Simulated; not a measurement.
**NaI: field-gradient calculation**

System: NaI (R-3m, 2 atoms in the cell).
Method: DFT, LDA, PAW with the program's default frozen-core files, scalar-relativistic, no spin polarisation.

The structure derives from an entry of the Crystallography Open Database. It belongs to a series of runs on one base structure; here: equal xy, yz and zx shear strains of -1 %, PAW files.

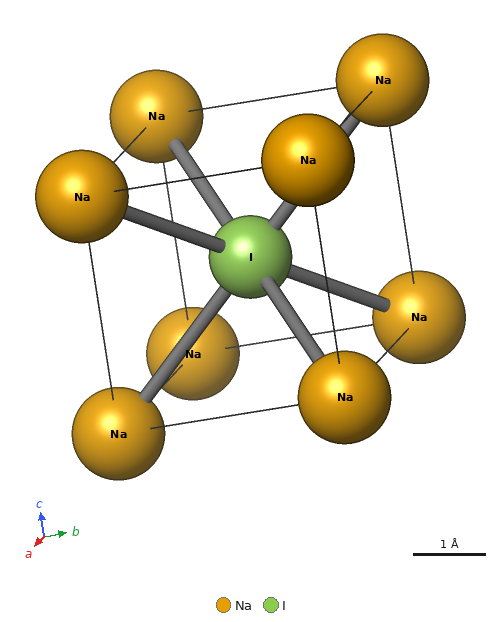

Fig. 1: The input geometry (ball-and-stick view of the cell of the calculation, seen slightly off an axis).

Input file:
```yaml
crystal:
  lattice:
    - [-0.032364, 3.220218, 3.220218]
    - [3.220218, -0.032364, 3.220218]
    - [3.220218, 3.220218, -0.032364]
  atoms:
    - { symbol: Na, position: [0.0, 0.0, 0.0] }
    - { symbol: I, position: [0.5, 0.5, 0.5] }
kpoints:
  mp_grid: { grid: [8, 8, 8] }
scf:
  occupations: { method: fermi_dirac, width: 0.02 }
hamiltonian:
  xc: lda
  pseudopotentials: { kind: paw }
output:
  forces: true
  stress: true
  eigenvalues: true
  efg: { contact_densities: true }
  write_density: true
  write_potential: true
  elf: true
  volumetric_format: npy
```

Run on 1 thread of Arm Neoverse V2, 24 GiB of memory available, shared host.

Launched with:
```bash
dft run input.yaml --threads 1 --pin off --max-ram 3072MiB --backend cpu --events-out ev --progress --plain --runs-dir out
```

What the program printed:
```
I: output.efg is read without spin–orbit coupling, which moves field gradients at and beside such atoms by some per cent and up to a factor of two; PAW files take it under magnetization.noncollinear and magnetization.spin_orbit
Engine: dft, aarch64-unknown-linux-gnu
Pseudopotentials: kind: paw
Pseudopotential: Na, paw, valence charge 9, recommended cutoff 420 eV (normal), Na.paw
Pseudopotential: I, paw, valence charge 17, recommended cutoff 420 eV (normal), I.paw
Functional definition: SPW92
  exchange = slater_x
  correlation = pw_c
Crystal: 2 atoms, lattice volume = 67.793 Å³
Basis set: ecut = 420 eV, 1351 PW (Γ)
Bands: 17, of which v1, the nominal top of the filled ones, is band 13 counted from 1 (12 counted from 0)
Symmetry: 12 space group operations
Space group: R-3m (ITA 166), of the structure as read, at distance tolerance 4.1e-5 Å
k-points: 65 of 512
Non-local potential: Na, projectors of the file, l = 0: 3, l = 1: 2, l = 2: 1
Non-local potential: I, projectors of the file, l = 0: 2, l = 1: 2, l = 2: 2, l = 3: 2
PAW form: soft (Blöchl's): semilocal exchange-correlation on the pseudo side does not see the compensation charge
PAW frozen core: Na, regenerated for the run's functional, and the local potential with it (the file was generated under x = pbe(κ = 0.804, μ = 0.2195149727645171), c = pbe(β = 0.06672455060314922))
PAW frozen core: I, regenerated for the run's functional, and the local potential with it (the file was generated under x = pbe(κ = 0.804, μ = 0.2195149727645171), c = pbe(β = 0.06672455060314922))
PAW one-centre angular grid: Na, 110 points (default); XC on 64 Gauss nodes
PAW one-centre angular grid: I, 590 points (default); XC on 64 Gauss nodes
Initial density: superposition of atomic densities (neutral atoms: chi_scale 0, normalization atom), corrected by the library's trained network
Initial wavefunctions: pseudopotential atomic-orbital guess
Functional: x = slater, c = lda
SCF iter   1: F=—  HF=-8824.979408 eV  |F-HF|=—  |Δ(HF+E_count)|=         —  Δρ=5.27e-3  dr2=7.53e-3  ethr=1.77e-3  ⟨swp⟩=6.2  Hψ=6053  notcnv=0
preconditioner: auto → none  [insulator: Δε(μ)=3.279 eV  Ē_g=10.446 eV  σ=0.020 eV  W_gap=1.00  n_scr=14 (ndim 8)  ℏωp=12.8 eV  f_vac=0.069  D(μ)=0.00/eV (n_scr^D=0)  ε∞_Penn≈2.5]
SCF iter   2: F=—  HF=-8824.974551 eV  |F-HF|=—  |Δ(HF+E_count)|=   4.86e-3  Δρ=1.90e-3  dr2=1.68e-3  ethr=2.90e-5  ⟨swp⟩=2.0  Hψ=2730  notcnv=0
SCF iter   3: F=—  HF=-8824.974264 eV  |F-HF|=—  |Δ(HF+E_count)|=   2.87e-4  Δρ=6.83e-4  dr2=2.54e-4  ethr=6.48e-6  ⟨swp⟩=2.3  Hψ=2022  notcnv=0
SCF iter   4: F=—  HF=-8824.974184 eV  |F-HF|=—  |Δ(HF+E_count)|=   8.00e-5  Δρ=2.07e-4  dr2=1.38e-5  ethr=9.78e-7  ⟨swp⟩=2.7  Hψ=1631  notcnv=0
SCF iter   5: F=—  HF=-8824.974185 eV  |F-HF|=—  |Δ(HF+E_count)|=   1.89e-6  Δρ=1.17e-5  dr2=1.32e-7  ethr=5.31e-8  ⟨swp⟩=1.0  Hψ=1113  notcnv=0
SCF iter   6: F=-8824.974185 eV  HF=-8824.974185 eV  |F-HF|=5.60e-9  |Δ(HF+E_count)|=   2.72e-9  Δρ=3.21e-6  dr2=7.30e-9  ethr=3.85e-10  ⟨swp⟩=10.4  Hψ=7586  notcnv=0
SCF 1 converged in 6 iterations: F = -8824.974185 eV  dr2 = 7.30e-9
  greatest PAW one-centre occupation: 1.000 electrons in one spin orbital (limit 2), on the I atom at site 1 (counted from 0), in its partial waves of l = 2
```

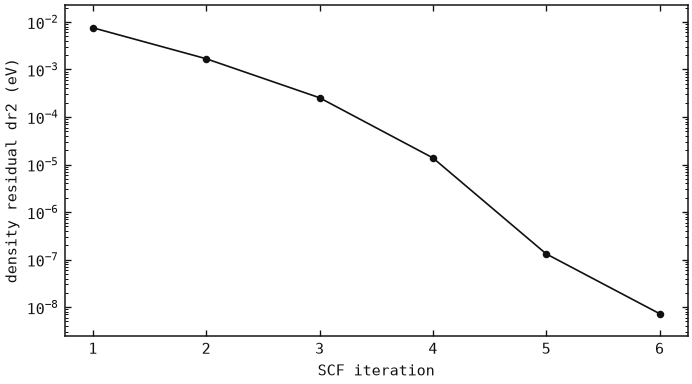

Fig. 2: Convergence of the self-consistent field: density residual dr2 against the SCF iteration. The residual falls at every step.

```
SCF converged after 6 iterations
Free energy (F): -8824.974185 eV
Harris-Foulkes:  -8824.974185 eV  (|F-HF|=5.60e-9)
Internal energy: -8824.974185 eV  (E = F + TS)
E sigma→0 (E₀):  -8824.974185 eV
Fermi energy:    4.467932 eV
--- Per-component energies (eV) ---
  E_band       = -619.874631
  E_kinetic    = 310.455489
  E_local      = -3355.963240  (includes V_loc(G=0)·N_el)
  E_nonlocal   = 31.346971
  E_hartree    = 1516.989963
  E_xc         = -165.444895
  E_vxc        = -178.323218  (∫ρ·V_xc dr)
  E_paw        = -4905.350013  (= ΣΔE_a)
  E_vpaw       = -461.375263  (= ΣTr[D̂ρ^β])
  E_aug_tail   = 0.000040  (compensation charges beyond the density's cutoff)
  E_ewald      = -2257.930605
  E_core_change = 0.922105  (= ΣΔE_core)
  E_smearing   = -0.000000  (= −TS)
  E_closure    = 0.000000  (closes the sum)
  Σ components = -8824.974185   (vs F -8824.974185, Δ=0.00e0)
--- Forces (eV/Å), atoms counted from 1 ---
  atom   1  Na    -0.00000000    -0.00000000     0.00000000
  atom   2  I      0.00000000    -0.00000000    -0.00000000
  max |Σ_I F_I| component: 5.47e-29 eV/Å
--- Stress (GPa, compression-positive) ---
       -1.638564       0.068198       0.068198
        0.068198      -1.638564       0.068198
        0.068198       0.068198      -1.638564
  P = ⅓ Tr σ = -1.6386 GPa (-16.386 kbar)
--- PAW observables at the nuclei: V_zz in 10²¹ V/m², potentials from the cell's mean, atoms counted from 1 ---
  atom   1  Na V_zz =    +0.031565   η = 0.0000   by run symmetry: allowed
            electrostatic potential = -975.514646 V   contact ρ = 5836.532753 e/Å³
  atom   2  I  V_zz =    -0.918845   η = 0.0000   by run symmetry: allowed
            electrostatic potential = -8884.886657 V   contact ρ = 1597643.653182 e/Å³
--- Band table (eV; the first three rows and the last of 65) ---
  k-point 0: bands = ["-47.1300", "-40.2536", "-40.2536", "-40.2500", "-40.2500", "-40.2481", "-19.6322", "-19.6310", "-19.6310", "-8.3499", "2.7540", "2.7540", "2.8184", "6.1072", "10.5542", "10.5542", "10.7305"]
  k-point 1: bands = ["-47.1300", "-40.2536", "-40.2536", "-40.2500", "-40.2500", "-40.2481", "-19.6324", "-19.6316", "-19.6310", "-8.3077", "2.2769", "2.7114", "2.7654", "6.6482", "10.1899", "10.7034", "10.8566"]
  k-point 2: bands = ["-47.1300", "-40.2536", "-40.2536", "-40.2500", "-40.2500", "-40.2480", "-19.6340", "-19.6321", "-19.6311", "-8.2020", "1.4274", "2.6133", "2.6589", "7.4442", "10.0936", "10.5910", "10.6983"]
  k-point 64: bands = ["-47.1299", "-40.2537", "-40.2537", "-40.2498", "-40.2498", "-40.2480", "-19.6379", "-19.6314", "-19.6314", "-8.0256", "0.5484", "2.4535", "2.4535", "7.6033", "10.0144", "10.0144", "11.2749"]
```

File rho_z.tsv:
```
# z_ang	rho[e/angstrom^3]
# format = dft-planar-average/11
# lattice	-0.032364000	3.220218000	3.220218000
# lattice	3.220218000	-0.032364000	3.220218000
# lattice	3.220218000	3.220218000	-0.032364000
# sites	2
# site	11	0.000000000	0.000000000	0.000000000
# site	53	3.204036000	3.204036000	3.204036000
0.000000	6.484312e-1
0.142318	6.018296e-1
0.284637	4.793372e-1
0.426955	3.269570e-1
0.569274	1.986158e-1
0.711592	1.267155e-1
0.853911	1.066845e-1
0.996229	1.145793e-1
1.138548	1.356275e-1
1.280866	1.653799e-1
1.423185	2.069825e-1
1.565503	2.816852e-1
1.707822	4.101686e-1
1.850140	5.798685e-1
1.992459	7.488134e-1
2.134777	8.711551e-1
2.277095	9.154504e-1
2.419414	8.711551e-1
2.561732	7.488134e-1
2.704051	5.798685e-1
2.846369	4.101686e-1
2.988688	2.816852e-1
3.131006	2.069825e-1
3.273325	1.653799e-1
3.415643	1.356275e-1
3.557962	1.145793e-1
3.700280	1.066845e-1
3.842599	1.267155e-1
3.984917	1.986158e-1
4.127236	3.269570e-1
4.269554	4.793372e-1
4.411872	6.018296e-1
```

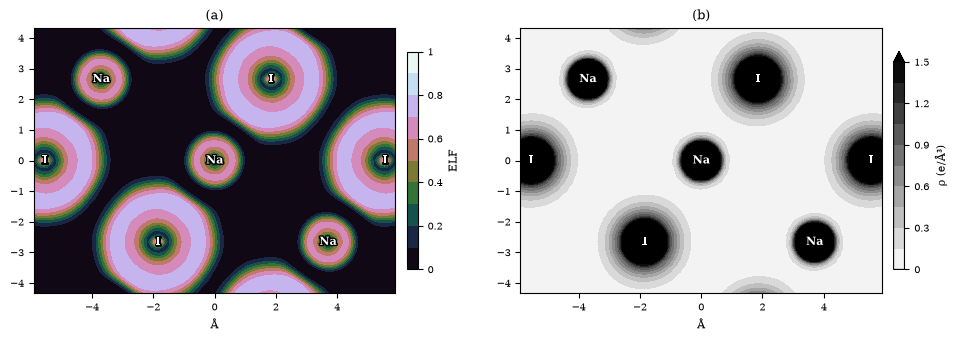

Fig. 3: (a) electron localisation function; (b) valence electron density on the (110) plane of the conventional cell. The section cuts through Na and I sites. Away from the nuclei the density in this plane falls to 0.01 e/Å³ at its lowest. The strong features right at Na lie inside the PAW spheres (semicore, d or f shells) and say nothing about bonding. Core electrons are frozen (PAW), so the fields are smoothed inside the atomic spheres.

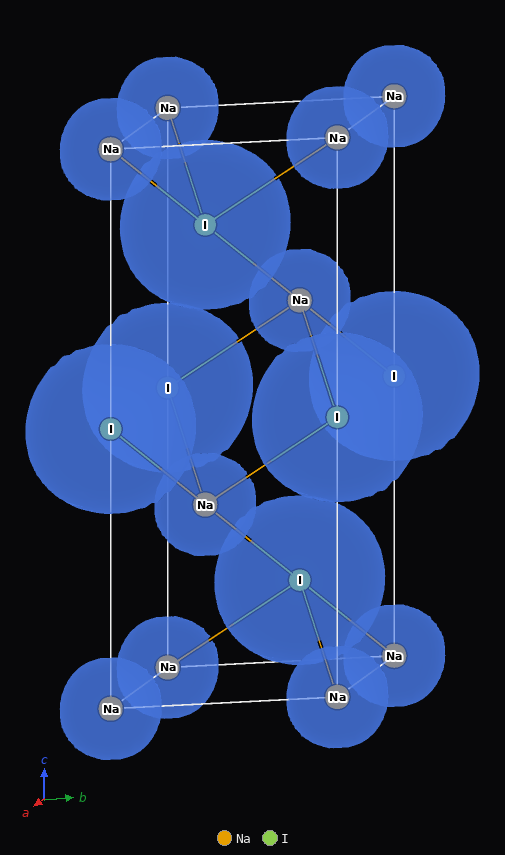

Fig. 4: Isosurface of the valence pseudo-density at 0.1 e/Å³ (blue), seen slightly off an axis. Sticks mark near contacts. The outline is the cell set on symmetry axes. At this value the density breaks into separate islands; it holds about 95 % of the electrons treated as valence (semicore included). It is pinched off along the Na–I (3.24 Å) contacts. On the grid the lowest density along these lines, outside the cores, is 0.06 e/Å³ (Na–I, 3.24 Å).

Key numbers:

```json
{"quantity": "outcome", "value": "converged"}
{"quantity": "space group (tolerance 0.01 Å)", "value": "R-3m (166)"}
{"quantity": "electrons treated", "value": "26"}
{"quantity": "free energy", "value": "−8824.9742 eV"}
{"quantity": "Fermi energy", "value": "4.468 eV"}
{"quantity": "gap on the k-point mesh", "value": "3.29 eV"}
{"quantity": "pressure", "value": "−1.64 GPa"}
{"quantity": "field gradient V_zz (10²¹ V/m²)", "value": "Na 0.0316, I −0.92"}
{"quantity": "largest force (length of the vector)", "value": "under 0.001 eV/Å"}
{"quantity": "wall time", "value": "5.7 s"}
{"quantity": "peak memory", "value": "0.4 GiB"}
```

Warnings of the run: the field gradients leave out spin–orbit coupling.
